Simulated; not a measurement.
# CH5BS2: trial inputs and their diagnosis

Aim: try 3 inputs for CH5BS2 as typed, read how each ends, and find what has to change.

Program: an electronic-structure code, Gaussian basis. Level of theory: the settings change from run to run. These are calculated values, not measurements.

**1. The geometry**

The geometry comes from an earlier relaxation with PBE0-D4 in a triple-zeta def2 set; it is a stationary point, not always the lowest conformer.

SMILES `BSCS`, 9 atoms, charge 0, spin multiplicity 1.

Atoms are counted from 1 here; the program's logs count them from 0.

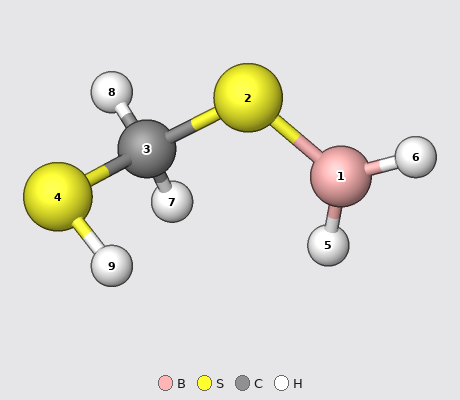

The geometry (boron pink, sulfur yellow, carbon grey, hydrogen white); atoms are numbered from 1 in the order of the file.

As a file:

```xyz
9
charge 0, multiplicity 1
B    -1.21702    1.17861    0.52468
S     0.30364    0.54268    1.11603
C     0.58581   -0.94712    0.11660
S     1.93440   -0.80440   -1.06558
H    -1.81449    0.62614   -0.34914
H    -1.60391    2.18047    1.04142
H    -0.34700   -1.22177   -0.37230
H     0.87811   -1.75064    0.79334
H     1.36906    0.14974   -1.82225
```

**2. Input 1**

The input, in.yaml:

```yaml
crystal:
  periodic: [false, false, false]
  atoms:
    - {symbol: B, position_ang: [-1.217022, 1.178607, 0.524680]}
    - {symbol: S, position_ang: [0.303638, 0.542676, 1.116034]}
    - {symbol: C, position_ang: [0.585807, -0.947118, 0.116599]}
    - {symbol: S, position_ang: [1.934403, -0.804398, -1.065583]}
    - {symbol: H, position_ang: [-1.814490, 0.626142, -0.349142]}
    - {symbol: H, position_ang: [-1.603909, 2.180466, 1.041419]}
    - {symbol: H, position_ang: [-0.347002, -1.221770, -0.372296]}
    - {symbol: H, position_ang: [0.878111, -1.750644, 0.793341]}
    - {symbol: H, position_ang: [1.369062, 0.149738, -1.822254]}
basis:
  gaussian: {orbitals: ANO-RCC-VTZP}
magnetization: {spin_polarized: true, initial_magnetization: 4}
hamiltonian: {xc: {name: wB97X-V}}
output: {forces: true}
```

On the command line:

```console
dft run in.yaml --threads 2 --pin off --events-out ev --progress --plain --max-ram 4352MiB
```

Log (excerpt; [...] marks lines left out):

```text
Functional definition: wB97X-V
  name "wB97X-V"
  cite "Mardirossian & Head-Gordon, Phys. Chem. Chem. Phys. 16, 9904 (2014) doi:10.1039/C3CP54374A"
  cite "Becke, J. Chem. Phys. 107, 8554 (1997) doi:10.1063/1.475007"
  cite "Vydrov & Van Voorhis, J. Chem. Phys. 133, 244103 (2010) doi:10.1063/1.3521275"
[...]
      + integral(e_c_pw_opposite_spin*poly(b97_u_opposite, cos0, cos1)) + vv10(b, c)
1466 factors; their error is unknown
366 factors; integrals over basis functions are off by at most 1.5e-5 eV
[...]
mean field -23513.70513644 eV, -864.1127256025 hartree, gradient 4.7e-5 eV, S^2 6.013774; 6 other end points of the search recorded, 0 dependent functions left out
[...]
reference -23513.70513901 eV, -864.1127256969 hartree; 26, 22 occupied and 172, 176 virtual orbitals, 1466 factors
Total energy: -23513.70513901 eV, -864.1127256969 hartree
Relativity: scalar
Atom 0 at    -1.217022     1.178607     0.524680 Å, force    -3.627452     1.518535    -1.420164 eV/Å
Atom 1 at     0.303638     0.542676     1.116034 Å, force     2.969860    -1.152913     1.406741 eV/Å
Atom 2 at     0.585807    -0.947118     0.116599 Å, force    -2.016607     0.096568     1.511502 eV/Å
Atom 3 at     1.934403    -0.804398    -1.065583 Å, force     3.915439    -1.774254    -1.402072 eV/Å
Atom 4 at    -1.814490     0.626142    -0.349142 Å, force     0.184888    -0.120883    -0.034024 eV/Å
Atom 5 at    -1.603909     2.180466     1.041419 Å, force     0.161969     0.049869     0.158495 eV/Å
Atom 6 at    -0.347002    -1.221770    -0.372296 Å, force    -0.371649     0.112102    -0.290658 eV/Å
Atom 7 at     0.878111    -1.750644     0.793341 Å, force     0.321157     0.080475     0.061553 eV/Å
Atom 8 at     1.369062     0.149738    -1.822254 Å, force    -1.537605     1.190500     0.008627 eV/Å
Dipole moment:     0.640353    -0.524401    -0.083590 e Å
```

Run time: 85 s. Hardware: 2 threads of Arm Neoverse V2, shared host; peak memory 1.3 GiB.

**Diagnosis.** It ended without an error, which proves nothing about the input. The spin is set far too high for this molecule. It asks for 4 unpaired electrons; the ground state has 0. Its energy belongs to an excited spin state, not the ground state. To mend it, set initial_magnetization back to that of the ground state.

**3. Input 2**

The input, in.yaml:

```yaml
crystal:
  periodic: [false, false, false]
  atoms:
    - {symbol: B, position_ang: [-1.217022, 1.178607, 0.524680]}
    - {symbol: S, position_ang: [0.303638, 0.542676, 1.116034]}
    - {symbol: C, position_ang: [0.585807, -0.947118, 0.116599]}
    - {symbol: S, position_ang: [1.934403, -0.804398, -1.065583]}
    - {symbol: H, position_ang: [-1.814490, 0.626142, -0.349142]}
    - {symbol: H, position_ang: [-1.603909, 2.180466, 1.041419]}
    - {symbol: H, position_ang: [-0.347002, -1.221770, -0.372296]}
    - {symbol: H, position_ang: [0.878111, -1.750644, 0.793341]}
    - {symbol: H, position_ang: [1.369062, 0.149738, -1.822254]}
basis:
  gaussian: {orbitals: ANO-RCC-VTZP}
magnetization: {spin_polarized: true, initial_magnetization: 8}
hamiltonian: {xc: {name: PBE0-DH}}
output: {forces: true}
```

Launched as before.

Log (excerpt; [...] marks lines left out):

```text
Functional definition: PBE0-DH
  name "PBE0-DH"
  cite "Brémond & Adamo, J. Chem. Phys. 135, 024106 (2011) doi:10.1063/1.3604569"
  cite "Perdew, Burke & Ernzerhof, Phys. Rev. Lett. 77, 3865 (1996) doi:10.1103/PhysRevLett.77.3865"
[...]
1181 factors; integrals over basis functions are off by at most 9.4e-4 eV
[...]
mean field -23489.90130321 eV, -863.2379508660 hartree, gradient 4.7e-6 eV, S^2 20.021739; 4 other end points of the search recorded, 0 dependent functions left out
12 core orbitals not correlated: weight in the atoms' cores, before any rotation towards them, 1.000 or more for the frozen orbitals, at most 0.000 for the correlated occupied ones
reference -23489.90134227 eV, -863.2379523015 hartree; 16, 8 occupied and 170, 178 virtual orbitals, 1181 factors
second order -20.19982521 eV of doubles, -0.00000000 eV of singles
[...]
Total energy: -23492.42632042 eV, -863.3307435370 hartree
Relativity: scalar
Atom 0 at    -1.217022     1.178607     0.524680 Å, force    -2.196163     2.233358     0.828967 eV/Å
Atom 1 at     0.303638     0.542676     1.116034 Å, force     1.817151     2.870108     3.135066 eV/Å
Atom 2 at     0.585807    -0.947118     0.116599 Å, force    -2.839998    -5.276249     1.233506 eV/Å
Atom 3 at     1.934403    -0.804398    -1.065583 Å, force     6.051383    -3.031789    -0.152739 eV/Å
Atom 4 at    -1.814490     0.626142    -0.349142 Å, force    -0.032394    -0.757119    -0.642009 eV/Å
Atom 5 at    -1.603909     2.180466     1.041419 Å, force    -0.250940     0.119432    -0.323697 eV/Å
Atom 6 at    -0.347002    -1.221770    -0.372296 Å, force     0.016767    -0.171859    -0.766779 eV/Å
Atom 7 at     0.878111    -1.750644     0.793341 Å, force    -0.374119    -0.047548     0.506233 eV/Å
Atom 8 at     1.369062     0.149738    -1.822254 Å, force    -2.191686     4.061665    -3.818548 eV/Å
Dipole moment:    -0.036522    -0.509269     0.593437 e Å
```

It took 54 s on 2 threads of Arm Neoverse V2, shared host; peak memory 1.1 GiB.

Diagnosis: It ended without an error, which proves nothing about the input. The spin is set far too high for this molecule. It asks for 8 unpaired electrons; the ground state has 0. Its energy belongs to an excited spin state, not the ground state. Fix: set initial_magnetization back to that of the ground state.

**4. Input 3**

The input, in.yaml:

```yaml
crystal:
  periodic: [false, false, false]
  atoms:
    - {symbol: B, position_ang: [-1.217022, 1.178607, 0.524680]}
    - {symbol: S, position_ang: [0.303638, 0.542676, 1.116034]}
    - {symbol: C, position_ang: [0.585807, -0.947118, 0.116599]}
    - {symbol: S, position_ang: [1.934403, -0.804398, -1.065583]}
    - {symbol: H, position_ang: [-1.814490, 0.626142, -0.349142]}
    - {symbol: H, position_ang: [-1.603909, 2.180466, 1.041419]}
    - {symbol: H, position_ang: [-0.347002, -1.221770, -0.372296]}
    - {symbol: H, position_ang: [0.878111, -1.750644, 0.793341]}
    - {symbol: H, position_ang: [1.369062, 0.149738, -1.822254]}
basis:
  gaussian: {orbitals: "6-31++G**", final_grid: {core_spheres: 1, valence_spheres: 1, degree: 3}}
hamiltonian: {xc: {name: r2SCAN}}
accuracy: high
output: {forces: true}
```

Launched as before.

Log (excerpt; [...] marks lines left out):

```text
Functional definition: r2SCAN
  name "r2SCAN"
  cite "Furness, Kaplan, Ning, Perdew & Sun, J. Phys. Chem. Lett. 11, 8208 (2020) doi:10.1021/acs.jpclett.0c02405"
  cite "Furness, Kaplan, Ning, Perdew & Sun, J. Phys. Chem. Lett. 11, 9248 (2020) doi:10.1021/acs.jpclett.0c03077"
  parent r2scan
[...]
2417 factors; integrals over basis functions are off by at most 4.1e-9 eV
[...]
mean field -23531.75440012 eV, -864.7760238084 hartree, gradient 2.6e-8 eV, S^2 0.000000; 2 other end points of the search recorded, 0 dependent functions left out
[...]
reference -23531.75440014 eV, -864.7760238090 hartree; 24, 24 occupied and 90, 90 virtual orbitals, 2417 factors
Total energy: -23531.75440014 eV, -864.7760238090 hartree
Atom 0 at    -1.217022     1.178607     0.524680 Å, force    31.302280    -6.238244     4.690963 eV/Å
Atom 1 at     0.303638     0.542676     1.116034 Å, force   -28.617776    -0.821861    -7.356588 eV/Å
Atom 2 at     0.585807    -0.947118     0.116599 Å, force     0.512747    -1.642285     6.812955 eV/Å
Atom 3 at     1.934403    -0.804398    -1.065583 Å, force    -7.520744    -1.897621     2.682422 eV/Å
Atom 4 at    -1.814490     0.626142    -0.349142 Å, force     1.974613     2.345910    -0.019218 eV/Å
Atom 5 at    -1.603909     2.180466     1.041419 Å, force    -2.150038    -5.263118     0.830222 eV/Å
Atom 6 at    -0.347002    -1.221770    -0.372296 Å, force     7.236436     2.768291     0.362786 eV/Å
Atom 7 at     0.878111    -1.750644     0.793341 Å, force    -0.806696     9.966120    -1.950570 eV/Å
Atom 8 at     1.369062     0.149738    -1.822254 Å, force    -1.930823     0.782809    -6.052972 eV/Å
Dipole moment:    -1.479383     0.085379    -0.158486 e Å
```

It took 6 s on 2 threads of Arm Neoverse V2, shared host; peak memory 0.29 GiB.

Diagnosis: The run converged, but a converged run isn't a right one. The integration grid is far too coarse. Its energy carries the error of the grid. Fix: drop final_grid and take the default grid.

**5. How the tries ended**

```csv
input,level,ended,cause,time
1,wB97X-V/ANO-RCC-VTZP,converged,the spin is set far too high for this molecule,85 s
2,PBE0-DH/ANO-RCC-VTZP,converged,the spin is set far too high for this molecule,54 s
3,r2SCAN/6-31++G**,converged,the integration grid is far too coarse,6 s
```

**Reading.** 3 converged. The dangerous case is the input that converges on a wrong geometry, charge, spin, basis or grid: often only a look at the input shows it.
